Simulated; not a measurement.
# GaCu3W: what a guessed cell relaxes into, part 3 of 3

Aim: relax a trial structure of GaCu3W and see where it ends.

DFT PBE, scalar-relativistic, plane waves, PAW. Earlier steps stand in the parts before.

### 4 Relaxation on the finer mesh

The end of the coarse run is made exact in the group found at a tolerance of 0.06 Å and reduced to its primitive cell.

input.yaml

```yaml
crystal:
  lattice:
    - [4.287144634, 0.0, 0.0]
    - [0.0, 4.287144634, 0.0]
    - [0.0, 0.0, 4.287144634]
  atoms:
    - { symbol: Ga, position: [0.0, 0.0, 0.0] }
    - { symbol: Cu, position: [0.5, 0.0, 0.0] }
    - { symbol: Cu, position: [0.0, 0.5, 0.0] }
    - { symbol: Cu, position: [0.0, 0.0, 0.5] }
    - { symbol: W, position: [0.5, 0.5, 0.5] }
basis:
  ecutwfc: 420
kpoints:
  mp_grid: { grid: [10, 10, 10] }
hamiltonian:
  xc: pbe
scf:
  occupations: { method: gaussian, width: 0.1 }
output:
  forces: true
  stress: true
  eigenvalues: true
  write_density: true
  write_potential: true
  elf: true
  volumetric_format: npy
relax:
  adjacent_minimum: "off"
  f_tol: 0.01
  max_steps: 80
  cell: { stress_tol: 0.05 }
```

Command:

```bash
$ dft run input.yaml --threads 1 --pin off --max-ram 2560MiB --backend cpu --events-out ev --progress --plain --runs-dir out
```

Standard output, shortened:

```text
Warning: RAYON_NUM_THREADS=1 ignored (pool sized by the plan → 1); use --threads N
[...]
Pseudopotentials: kind: paw
Pseudopotential: Ga, paw, valence charge 13, recommended cutoff 420 eV (normal), Ga.paw
Pseudopotential: Cu, paw, valence charge 19, recommended cutoff 420 eV (normal), Cu.paw
Pseudopotential: W, paw, valence charge 14, recommended cutoff 420 eV (normal), W.paw
Functional definition: PBE
[...]
Crystal: 5 atoms, lattice volume = 78.796 Å³
[...]
    - [0.0, 8.024708101613482e-36, 4.287988421691028]
  atoms:
    - { symbol: Ga, position: [4.898870350239631e-38, -5.849397433121946e-39, 4.387048074841461e-39] }
    - { symbol: Cu, position: [0.49999999999999994, 1.4623493582803745e-39, 4.387048074841461e-39] }
    - { symbol: Cu, position: [7.092394387660368e-38, 0.49999999999999994, 7.3117467914018725e-40] }
    - { symbol: Cu, position: [4.5332830106695107e-38, -2.1935240374207288e-39, 0.49999999999999994] }
    - { symbol: W, position: [0.49999999999999994, 0.49999999999999994, 0.49999999999999994] }
```

It took 11 s on 1 thread of AMD EPYC 9R45 (Zen 5), shared host; peak memory 0.56 GiB.

The steps of the relaxation:

```csv
step,E - E(step 1) (eV/cell),largest force component (eV/Å),pressure (GPa),volume (Å³)
1,0.0000,0.0000,0.09,78.80
2,0.0000,0.0000,0.02,78.84
3,0.0000,0.0000,0.02,78.84
```

Step 1 is the start. Step 3 repeats the geometry before it on a plane-wave basis chosen anew for that cell, so its energy need not be comparable with the rows above.

|  | before | after | change |
| --- | --- | --- | --- |
| a (Å) | 4.287 | 4.288 | 0.0 % |
| b (Å) | 4.287 | 4.288 | 0.0 % |
| c (Å) | 4.287 | 4.288 | 0.0 % |
| volume (Å³/atom) | 15.76 | 15.77 | +0.1 % |
| shortest distance (Å) | 2.144 | 2.144 | 0.0 % |
| space group (0.01 Å) | Pm-3m | Pm-3m | same |

The run keeps the 48 symmetry operations of the start, so it could not have lowered the symmetry.

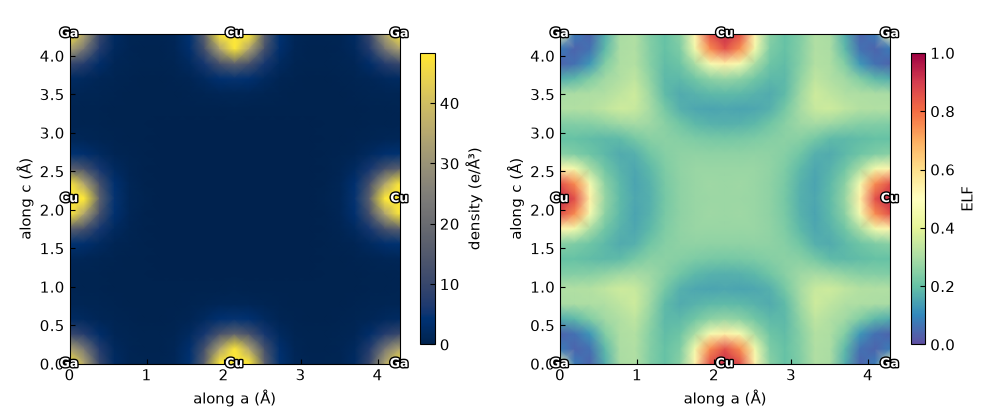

Density (left) and ELF (right) in a lattice plane of the grid's cell (edges 4.29 and 4.29 Å, at 0.000 of the third edge), which holds Ga and Cu. Only atoms in the plane are labelled; the density scale stops at 48.31 e/Å³. Both are smooth fields of the valence electrons: close to the nuclei they are not physical.

### 5 Changed: mp_grid.grid [7, 7, 7], chi_scale 0.1

Edit input.yaml of step 4 so:

```diff
@@ -14,3 +14,3 @@
 kpoints:
-  mp_grid: { grid: [10, 10, 10] }
+  mp_grid: { grid: [7, 7, 7] }
 hamiltonian:
@@ -19,10 +19,7 @@
   occupations: { method: gaussian, width: 0.1 }
+  initial_density: { chi_scale: 0.1 }
 output:
   forces: true
+  eigenvalues: true
   stress: true
-  eigenvalues: true
-  write_density: true
-  write_potential: true
-  elf: true
-  volumetric_format: npy
 relax:
```

Command:

```bash
$ dft run input.yaml --threads 1 --pin off --max-ram 2560MiB --backend cpu --events-out ev --progress --plain --runs-dir out
```

Standard output, shortened:

```text
Warning: RAYON_NUM_THREADS=1 ignored (pool sized by the plan → 1); use --threads N
[...]
[... 5 set-up lines as earlier in the session ...]
[...]
Crystal: 5 atoms, lattice volume = 78.796 Å³
[...]
    - [1.6049416203226965e-35, 0.0, 4.288215401795276]
  atoms:
    - { symbol: Ga, position: [-7.23862932348841e-38, 2.138685936485212e-38, 8.774096149682923e-39] }
    - { symbol: Cu, position: [0.49999999999999994, 1.407511257345061e-38, 1.4623493582807086e-39] }
    - { symbol: Cu, position: [8.481626278026773e-38, 0.49999999999999994, 1.4623493582804879e-39] }
    - { symbol: Cu, position: [8.481626278026874e-38, -7.860127800757618e-39, 0.49999999999999994] }
    - { symbol: W, position: [0.49999999999999994, 0.49999999999999994, 0.49999999999999994] }
```

It took 4.7 s on 1 thread of AMD EPYC 9R45 (Zen 5), shared host; peak memory 0.45 GiB.

```csv
run,ending,energy change,pressure (GPa),gap (eV),force (eV/Å),cycles,time
step 4,converged,0,0.0,0.00,0.00,-,11 s
variant,converged,+0.4 meV/atom,0.0,0.00,0.00,-,4.7 s
```

Changing the k-point mesh and start hardly moves the energy: +0.4 meV/atom.

### 6 Summary of results

What follows sums up all 3 parts. Changes of volume or cell count from the first structure of part 1.

| quantity | value |
| --- | --- |
| symmetry at the end (tolerance 0.05 Å) | space group Pm-3m (No. 221) |
| conventional cell | a = 4.288 Å, b = 4.288 Å, c = 4.288 Å, α = 90.00°, β = 90.00°, γ = 90.00° |
| volume | 15.77 Å³/atom |
| energy over the elements | +1.22 eV/atom |
| gap on the mesh | none (metal) |

What this shows: The space group Pm-3m (No. 221) is kept, and the volume per atom grows by 26.3 % from the first guess. With a positive formation energy it can't be a ground state. No finished test with a distortion of lower symmetry is shown, so the end may be a saddle point. The runs treat W without spin-orbit coupling.
